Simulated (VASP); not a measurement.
# A few sheets of SrPb2N2 in VASP, part 2 of 3

Aim: model a few sheets of SrPb2N2 by a slab and find how far its highest filled level lies below the vacuum.

VASP 6.6.1; LDA; plane waves and PAW (Pb, N, Sr_sv).

So far. Step 2 (Relaxing the slab): The run ended after 37 ionic steps, 0.084 eV below its first step, once the forces on the free atoms met EDIFFG = -0.03.

## 3. Vacuum level and density of states

A static run writes the electrostatic potential without exchange and correlation (LVHAR), which is flat in the vacuum and gives the level to count from. The dipole correction cancels the field that unlike faces would set up across the vacuum.

INCAR

```
SYSTEM = SrPb2N2
PREC = Normal
ENCUT = 400
EDIFF = 1E-06
NELM = 120
ISMEAR = 0
SIGMA = 0.05
LREAL = .FALSE.
ALGO = Fast
GGA = CA
NBANDS = 52
LORBIT = 11
LWAVE = .TRUE.
LCHARG = .TRUE.
IDIPOL = 3
LDIPOL = .TRUE.
DIPOL = 0.5 0.5 0.5
LVHAR = .TRUE.
LVACPOTAV = .TRUE.
LELF = .TRUE.
NEDOS = 1500
```

POSCAR

```
SrPb2N2
1.0
    3.5824279520      0.0000000000      0.0000000000
   -1.7912139760      3.1024736130      0.0000000000
    0.0000000000      0.0000000000     30.2923229587
Pb N Sr
4 4 2
Direct
    0.3333333330      0.6666666670      0.7404724685
    0.6666666670      0.3333333330      0.5534455013
    0.3333333330      0.6666666670      0.4465544987
    0.6666666670      0.3333333330      0.2595275315
    0.6666666670      0.3333333330      0.6989646626
    0.3333333330      0.6666666670      0.5948428478
    0.6666666670      0.3333333330      0.4051571522
    0.3333333330      0.6666666670      0.3010353374
    0.0000000000      0.0000000000      0.6469047834
    0.0000000000      0.0000000000      0.3530952166
```

KPOINTS

```
Automatic mesh
0
Gamma
9 9 1
0 0 0
```

KPOINTS_OPT

```
Line mode
14
Line-mode
Reciprocal
  0.00000000   0.00000000   0.00000000 GAMMA
  0.50000000   0.00000000   0.00000000 M

  0.50000000   0.00000000   0.00000000 M
  0.33333333   0.33333333   0.00000000 K

  0.33333333   0.33333333   0.00000000 K
  0.00000000   0.00000000   0.00000000 GAMMA
```

The projector-augmented-wave data sets are Pb, N and Sr_sv (LDA family, release 64).

Command:

```
mpirun -np 4 vasp_std
```

The program printed:

```text
[banner, memory and clock lines left out]
running    4 mpi-ranks, on    1 nodes
 distrk:  each k-point on    4 cores,    1 groups
 distr:  one band on    1 cores,    4 groups

 POSCAR found type information on POSCAR PbN Sr
 POSCAR found :  3 types and      10 ions
 LDA part: xc-table for (Slater(with rela. corr.)+CA(PZ))
 , standard interpolation
 POSCAR, INCAR and KPOINTS ok, starting setup
 FFT: planning ... GRIDC
 FFT: planning ... GRID_SOFT
 FFT: planning ... GRID
 WAVECAR not read
 entering main loop
       N       E                     dE             d eps       ncg     rms          rms(c)
DAV:   1     0.347305082562E+03    0.34731E+03   -0.19671E+04  1272   0.721E+02
DAV:   2    -0.200445039067E+02   -0.36735E+03   -0.34243E+03  1592   0.200E+02
DAV:   3    -0.708632111794E+02   -0.50819E+02   -0.49439E+02  1728   0.668E+01
DAV:   4    -0.731579865946E+02   -0.22948E+01   -0.22798E+01  1968   0.141E+01
DAV:   5    -0.732739618869E+02   -0.11598E+00   -0.11592E+00  1944   0.228E+00    0.476E+01
RMM:   6    -0.621072186011E+02    0.11167E+02   -0.28190E+01  1356   0.127E+01    0.288E+01
RMM:   7    -0.602314679996E+02    0.18758E+01   -0.79010E+00  1409   0.799E+00    0.174E+01
RMM:   8    -0.594649592902E+02    0.76651E+00   -0.10554E+00  1699   0.354E+00    0.685E+00
RMM:   9    -0.594002941653E+02    0.64665E-01   -0.15529E-01  1909   0.102E+00    0.142E+00
RMM:  10    -0.593978378246E+02    0.24563E-02   -0.90965E-02  1960   0.749E-01    0.160E+00
RMM:  11    -0.593951118883E+02    0.27259E-02   -0.28136E-02  2124   0.385E-01    0.648E-01
RMM:  12    -0.593953195043E+02   -0.20762E-03   -0.11561E-02  2134   0.249E-01    0.254E-01
RMM:  13    -0.593964779645E+02   -0.11585E-02   -0.45530E-03  2210   0.137E-01    0.166E-01
RMM:  14    -0.593971504632E+02   -0.67250E-03   -0.22195E-03  2246   0.845E-02    0.670E-02
RMM:  15    -0.593980041633E+02   -0.85370E-03   -0.72805E-04  2290   0.592E-02    0.387E-02
RMM:  16    -0.593983205875E+02   -0.31642E-03   -0.35448E-04  2324   0.359E-02    0.166E-02
RMM:  17    -0.593986256243E+02   -0.30504E-03   -0.16067E-04  2294   0.252E-02    0.192E-02
RMM:  18    -0.593986908853E+02   -0.65261E-04   -0.78719E-05  2201   0.170E-02    0.302E-03
RMM:  19    -0.593987212535E+02   -0.30368E-04   -0.34953E-05  2052   0.117E-02    0.425E-03
WARNING in EDDRMM: call to ZHEGV failed, returncode =   6  3      6
RMM:  20    -0.593987336913E+02   -0.12438E-04   -0.16026E-05  1985   0.818E-03    0.254E-03
RMM:  21    -0.593987535217E+02   -0.19830E-04   -0.80508E-06  1876   0.597E-03    0.229E-03
RMM:  22    -0.593987665707E+02   -0.13049E-04   -0.44561E-06  1733   0.452E-03    0.179E-03
RMM:  23    -0.593987744179E+02   -0.78472E-05   -0.21416E-06  1538   0.331E-03    0.180E-03
RMM:  24    -0.593987763844E+02   -0.19666E-05   -0.10615E-06  1368   0.258E-03    0.166E-03
RMM:  25    -0.593987782493E+02   -0.18649E-05   -0.89844E-07  1353   0.216E-03    0.165E-03
RMM:  26    -0.593987785311E+02   -0.28181E-06   -0.47587E-07  1176   0.175E-03
|                                                                             |
|           W    W    AA    RRRRR   N    N  II  N    N   GGGG   !!!           |
|           W    W   A  A   R    R  NN   N  II  NN   N  G    G  !!!           |
|           W    W  A    A  R    R  N N  N  II  N N  N  G       !!!           |
|           W WW W  AAAAAA  RRRRR   N  N N  II  N  N N  G  GGG   !            |
|           WW  WW  A    A  R   R   N   NN  II  N   NN  G    G                |
|           W    W  A    A  R    R  N    N  II  N    N   GGGG   !!!           |
|                                                                             |
|     Did not find any points to average over, which means that no vacuum     |
|     field-free region was found. Please increase the size of  your cell     |
|     in the dimension of the dipole correction to obtain accurate            |
|     workfunction values.                                                    |
|                                                                             |

   1 F= -.59398779E+02 E0= -.59398779E+02  d E =-.874850E-12
 Start KPOINTS_OPT (optional k-point list driver)
k-point batch [1-12\42]
       N       E                     dE             ncg
DAV:   1    -0.133060392376E+04   -0.82000E+04     1264
DAV:   2    -0.536033947669E+04   -0.40297E+04     1584
DAV:   3    -0.588479809277E+04   -0.52446E+03     1764
DAV:   4    -0.591182506642E+04   -0.27027E+02     2000
DAV:   5    -0.591260465340E+04   -0.77959E+00     1808
DAV:   6    -0.591261971604E+04   -0.15063E-01     1808
DAV:   7    -0.591262003739E+04   -0.32135E-03     1888
DAV:   8    -0.591262004510E+04   -0.77102E-05     1704
DAV:   9    -0.591262004531E+04   -0.20408E-06     1296
[...]
k-point batch [37-42\42]
       N       E                     dE             ncg
DAV:   1     0.698662567655E+04   -0.16219E+04      624
DAV:   2     0.488985151759E+04   -0.20968E+04      796
DAV:   3     0.461716805616E+04   -0.27268E+03      832
DAV:   4     0.460278941097E+04   -0.14379E+02     1080
DAV:   5     0.460254651023E+04   -0.24290E+00      864
DAV:   6     0.460254225408E+04   -0.42561E-02      896
DAV:   7     0.460254207828E+04   -0.17580E-03      944
DAV:   8     0.460254207424E+04   -0.40377E-05      832
DAV:   9     0.460254207411E+04   -0.13893E-06      648
 writing wavefunctions
```

Elapsed: 51 s, on 4 MPI ranks of Intel Xeon 6975P-C (Granite Rapids), shared host; peak memory 0.77 GiB.

OUTCAR, selected parts (step 3):

```text
The static configuration has the point symmetry D_3d.

 Found     12 irreducible k-points:

   k-points           NKPTS =     12   k-points in BZ     NKDIM =     12   number of bands    NBANDS=     52

   NELECT =      56.0000    total number of electrons

 dipolmoment           0.000000      0.000000      0.000000 electrons x Angstroem

 E-fermi :   0.6996

 k-point     1 :       0.0000    0.0000    0.0000
  band No.  band energies     occupation
    ...
     24      -0.3450      2.00000
     25      -0.3408      2.00000
     26      -0.3404      2.00000
     27      -0.1184      2.00000
     28       0.4737      2.00000
     29       1.2565      0.00000
     30       1.8075      0.00000
     31       1.9955      0.00000
     32       3.8150      0.00000
     33       4.6450      0.00000
    ...

 k-point     2 :       0.1111   -0.0000    0.0000
  band No.  band energies     occupation
    ...
     24      -0.4822      2.00000
     25      -0.4739      2.00000
     26      -0.4083      2.00000
     27       0.0475      2.00000
     28       0.4630      2.00000
     29       1.9113      0.00000
     30       2.1990      0.00000
     31       2.2533      0.00000
     32       4.0296      0.00000
     33       4.7830      0.00000
    ...

  Total       -5.8574284     -5.8574284     -1.7707191      0.0000000      0.0000000      0.0000000
  in kB      -27.8740086    -27.8740086     -8.4264009      0.0000000      0.0000000      0.0000000
  external PRESSURE =     -21.3914727 kB  Pullay stress =       0.0000000 kB

 POSITION                                       TOTAL-FORCE (eV/Angst)
 -----------------------------------------------------------------------------------
     -0.00000      2.06832     22.43063         0.000000     -0.000000     -0.000861
      1.79121      1.03416     16.76515        -0.000000     -0.000000      0.000808
     -0.00000      2.06832     13.52717         0.000000     -0.000000     -0.000808
      1.79121      1.03416      7.86169        -0.000000      0.000000      0.000861
      1.79121      1.03416     21.17326         0.000000     -0.000000      0.002703
     -0.00000      2.06832     18.01917         0.000000     -0.000000     -0.000124
      1.79121      1.03416     12.27315        -0.000000      0.000000      0.000124
     -0.00000      2.06832      9.11906        -0.000000     -0.000000     -0.002703
      0.00000      0.00000     19.59625         0.000000     -0.000000      0.003271
      0.00000      0.00000     10.69607         0.000000     -0.000000     -0.003271
 -----------------------------------------------------------------------------------
    total drift:                               -0.000000      0.000000     -0.000000

  FREE ENERGIE OF THE ION-ELECTRON SYSTEM (eV)
  ---------------------------------------------------
  free  energy   TOTEN  =       -59.3987785311 eV

  energy  without entropy=      -59.3987785311  energy(sigma->0) =      -59.39877853

 vacuum level on the upper side and lower side of the slab         5.000         5.000

 total charge
# of ion       s       p       d       tot
------------------------------------------
    1        1.725   1.399   0.155   3.278
    2        1.724   1.413   0.164   3.301
    3        1.724   1.413   0.164   3.301
    4        1.725   1.399   0.155   3.278
    5        1.274   2.264   0.000   3.538
    6        1.277   2.262   0.000   3.539
    7        1.277   2.262   0.000   3.539
    8        1.274   2.264   0.000   3.538
    9        2.025   5.795   0.317   8.137
   10        2.025   5.795   0.317   8.137
--------------------------------------------------
tot         16.048  26.266   1.271  43.585

[... 6 parts as in an earlier step ...]

[... 6 further parts left out ...]
```

This step gave:

| Item | Value |
| --- | --- |
| electronic cycles | 26 |
| Fermi energy | 0.6996 eV |
| least gap on mesh and path | 0.7564 eV |
| least direct gap on mesh and path | 0.7828 eV |
| vacuum levels | 5.024, 5.024 eV |
| ionisation potentials of the upper and lower face | 4.524, 4.524 eV |
| electron affinities of the upper and lower face | 3.767, 3.767 eV |

Electronic bands along the path, in eV, zero at the valence-band top; v1 is the highest filled band, c1 the lowest empty one:

```csv
point,v4,v3,v2,v1,c1,c2,c3,c4
Γ,-0.84,-0.84,-0.62,-0.03,0.76,1.31,1.50,3.31
M,-1.62,-1.61,-0.76,-0.73,1.17,1.54,1.60,2.16
K,-1.24,-1.24,-1.14,-1.14,1.61,2.37,2.42,3.19
Γ,-0.84,-0.84,-0.62,-0.03,0.76,1.31,1.50,3.31
```

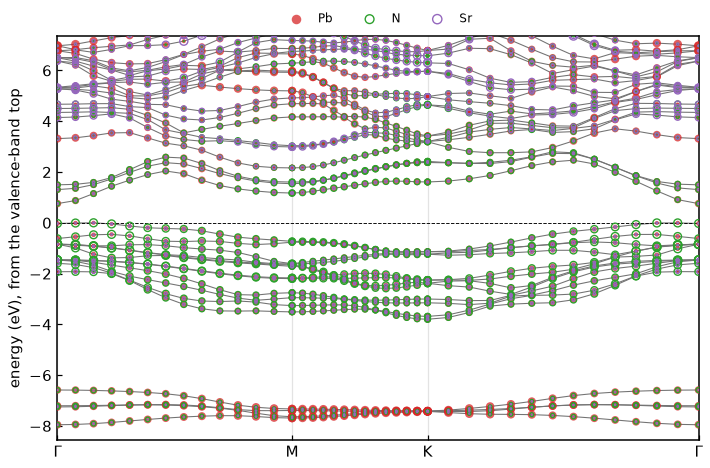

Electronic bands along the path; dots are coloured as in the legend, and their area grows with the weight.

The density of states has structure finer than the step of the table below, so its rows give means over 2 eV, whole bins alone (the curve runs from -12.0 to 8.64 eV). Peaks (eV: height): total -7.2: 14.0, -2.2: 13.0, -2.0: 12.8, 6.1: 14.2; Pb s -7.6: 6.82, -7.4: 9.38; Pb p -3.4: 3.25, 4.4: 3.02, 5.2: 3.32, 6.1: 4.57; Pb d 2.3: 0.509, 3.2: 0.547, 4.4: 0.641, 8.4: 0.555; N s -11.9: 4.37, -7.2: 1.63.

Means over bins of 0.095 eV. Density of states against energy, zero at the valence-band top; means over each step; 7 of 8 lines; values in states/eV/cell:

| energy (eV) | total | Pb s | Pb p | Pb d | N s | N p | Sr p |
| --- | --- | --- | --- | --- | --- | --- | --- |
| -10 | 0 | 0 | 0 | 0 | 0 | 0 | 0 |
| -8 | 3.58 | 2.34 | 0.0736 | 0.0199 | 0.282 | 0.216 | 0.0280 |
| -6 | 0.413 | 0.246 | 0.00322 | 0.00291 | 0.0599 | 0.0241 | 0.00261 |
| -4 | 1.77 | 0.0322 | 0.555 | 0.0240 | 0.0128 | 0.471 | 0.0193 |
| -2 | 7.93 | 0.212 | 1.57 | 0.192 | 0.0298 | 2.90 | 0.121 |
| 0 | 2.31 | 0.165 | 0.365 | 0.0329 | 0.00623 | 0.883 | 0.0348 |
| 2 | 3.61 | 0.170 | 0.855 | 0.227 | 0.110 | 0.671 | 0.0374 |
| 4 | 6.68 | 0.159 | 1.51 | 0.308 | 0.118 | 0.832 | 0.0440 |
| 6 | 7.42 | 0.0566 | 2.19 | 0.228 | 0.0538 | 0.550 | 0.0522 |

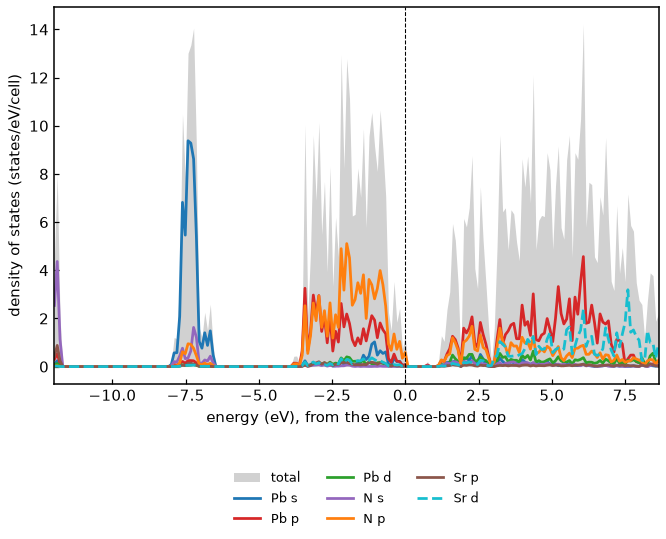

Density of states, plotted against energy.

The planar average of the electrostatic potential oscillates, so the rows of the table below give means over windows of 2 Å about each position, cut where the curve ends. Its maxima inside the range that stand out by 2 % of the span (Å: eV): 9.7: -1.02, 11.6: -1.01, 15.1: 2.95, 18.7: -1.01, 20.6: -1.02. Its minima: 7.9: -9.50, 10.7: -5.71, 13.5: -9.47, 16.8: -9.47, 19.6: -5.71, 22.4: -9.50.

Zero at the Fermi level. Planar average of the electrostatic potential against height; means over each step:

```
height (Å)  planar average of the electrostatic potential (eV)
         0                                                4.32
         2                                                4.32
         4                                                4.32
         6                                                3.13
         8                                               -7.09
        10                                               -3.63
        12                                               -3.81
        14                                               -4.92
        16                                               -3.31
        18                                               -4.43
        20                                               -3.57
        22                                               -7.10
        24                                                1.89
        26                                                4.31
        28                                                4.32
        30                                                4.32
```

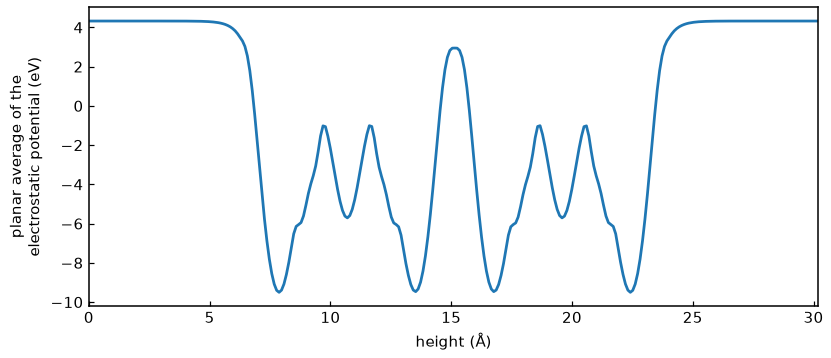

Planar average of the electrostatic potential against height.

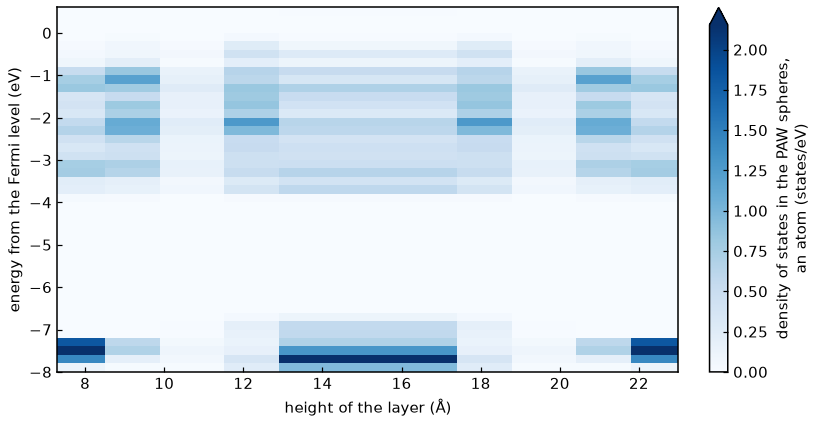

Density of states in the PAW spheres, an atom over height of the layer and energy from the Fermi level.

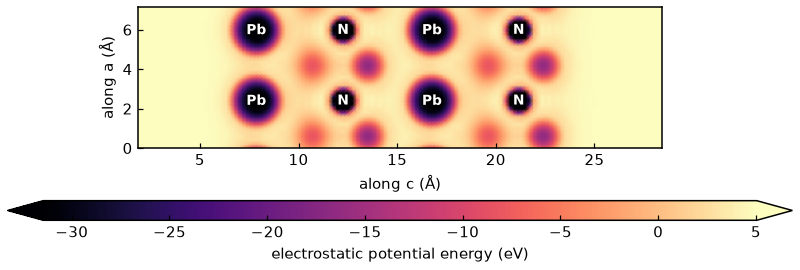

Electrostatic potential energy in the ca plane at fractional y = 0.333, with atoms of Pb and N within 0.2 Å of it. With pseudopotentials it is smooth inside the atoms' cores, unlike the true potential. The far vacuum is left out of the map.

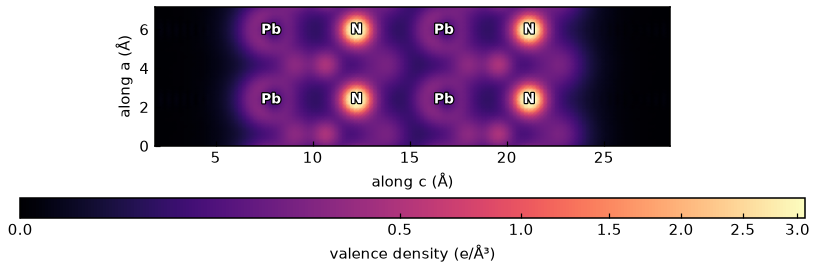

Valence density in the ca plane at fractional y = 0.333, with atoms of Pb and N within 0.2 Å of it. It is the smooth field of the valence electrons, not physical close to the nuclei. The colour scale is stretched toward low values. The far vacuum is left out of the map.

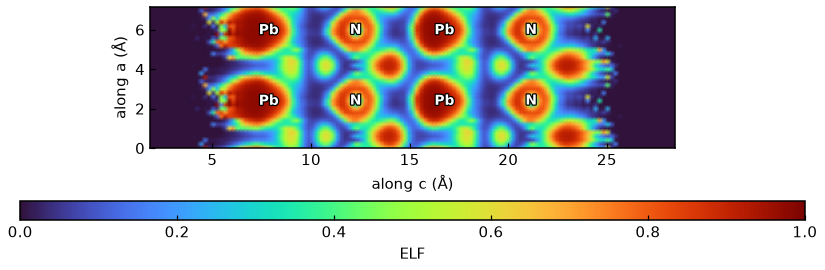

ELF in the ca plane at fractional y = 0.333, with atoms of Pb and N within 0.2 Å of it. It is the smooth field of the valence electrons, not physical close to the nuclei. The far vacuum is left out of the map.

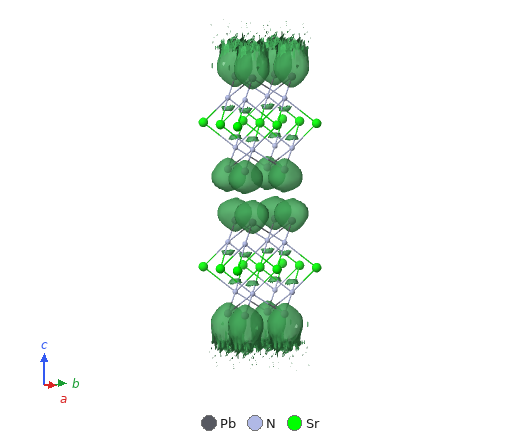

Surface of ELF = 0.85. 2×2×1 cells are drawn.

The map of layer states is cut here 0.5 eV above the Fermi level, so it leaves out the states above that.

The vacuum level lies 4.52 eV above the highest filled level at the upper face; both faces agree, as the slab has next to no dipole.

The program found no field-free point at its default tolerance, and its printed vacuum level lies off the flat part of the planar average, by -0.02 eV at the upper face; the levels here are read from the flat part.

## 4. Tunnelling image, filled states within 1 eV

A partial density over this window, at constant height above the top atom, is the Tersoff-Hamann picture of a tunnelling image.

INCAR

```
SYSTEM = SrPb2N2
PREC = Normal
ENCUT = 400
EDIFF = 1E-05
NELM = 120
ISMEAR = 0
SIGMA = 0.05
LREAL = .FALSE.
ALGO = Fast
GGA = CA
NBANDS = 52
LWAVE = .FALSE.
LCHARG = .FALSE.
ISTART = 1
LPARD = .TRUE.
NBMOD = -2
EINT = -0.5 0.52
LSEPB = .FALSE.
LSEPK = .FALSE.
```

POSCAR is that of step 3.

KPOINTS is that of step 3.

The run starts from files that an earlier step left in the folder.

Command:

```
mpirun -np 4 vasp_std
```

The program printed:

```text
[banner, memory and clock lines left out]
running    4 mpi-ranks, on    1 nodes
 distrk:  each k-point on    4 cores,    1 groups
 distr:  one band on    1 cores,    4 groups

 POSCAR found type information on POSCAR PbN Sr
 POSCAR found :  3 types and      10 ions
 LDA part: xc-table for (Slater(with rela. corr.)+CA(PZ))
 , standard interpolation
 found WAVECAR, reading the header
 POSCAR, INCAR and KPOINTS ok, starting setup
 FFT: planning ... GRIDC
 FFT: planning ... GRID_SOFT
 FFT: planning ... GRID
 reading WAVECAR
 the WAVECAR file was read successfully
Calculating partial charge density.
NDMOD =  -2
Energy range energy from INCAR:   -0.500   0.520
No KPOINTS given: use all of them.

*****************************************************
* Parameters from pardens
*****************************************************

NBMOD is set to  -2
Selected energy range (EINT)   -0.5000   0.5200
Selected all k-points to calculate charge density.
k-point no.    1; bands inside the range    6
  23  24  25  26  27  28
k-point no.    2; bands inside the range    5
  24  25  26  27  28
k-point no.    3; bands inside the range    3
  26  27  28
k-point no.    4; bands inside the range    2
  27  28
k-point no.    5; bands inside the range    2
  27  28
k-point no.    6; bands inside the range    3
  26  27  28
k-point no.    7; bands inside the range    3
  26  27  28
k-point no.    8; bands inside the range    2
  27  28
k-point no.    9; bands inside the range    2
  27  28
k-point no.   10; bands inside the range    3
  26  27  28
k-point no.   11; bands inside the range    0

k-point no.   12; bands inside the range    0

Finished calculating partial charge density.
VASP will stop now.
```

It took 1.4 s on 4 MPI ranks.

From OUTCAR (step 4):

```text
The static configuration has the point symmetry D_3d.

 Found     12 irreducible k-points:

   NELECT =      56.0000    total number of electrons

[... 8 parts as in an earlier step ...]
```

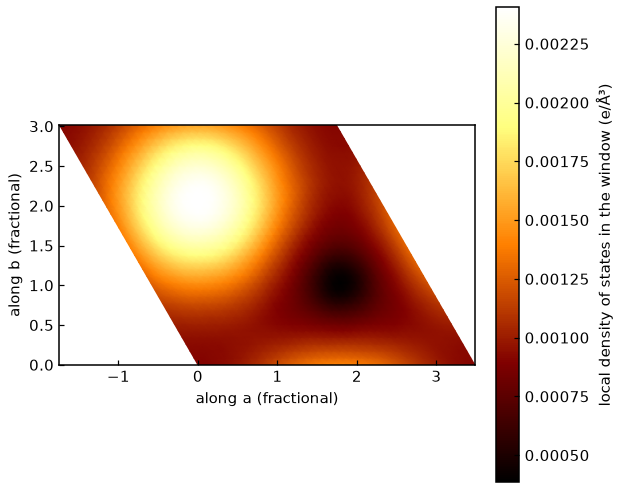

Local density of states in the window along a and b. Constant height, 2.5 Å above the top atom.

(Part 2 of 3 ends here.)

[Lines on the potential files, build, host, timing and source positions are cut from VASP's logs without a mark.]

[Logs are printed without paths, hosts, clocks, repeated set-up lines and the standing remarks that a program may print on its own settings, such as how far it seeks lower states.]

[Hosts, paths, dates, database ids (printed as entryN), source tags and the programs' standing remarks are cut or masked in the printed files.]

[Runs that stopped without an error message from VASP are left out.]

[In band tables of VASP the shares of atoms and orbitals are scaled to a sum of 1 inside the atoms' spheres.]
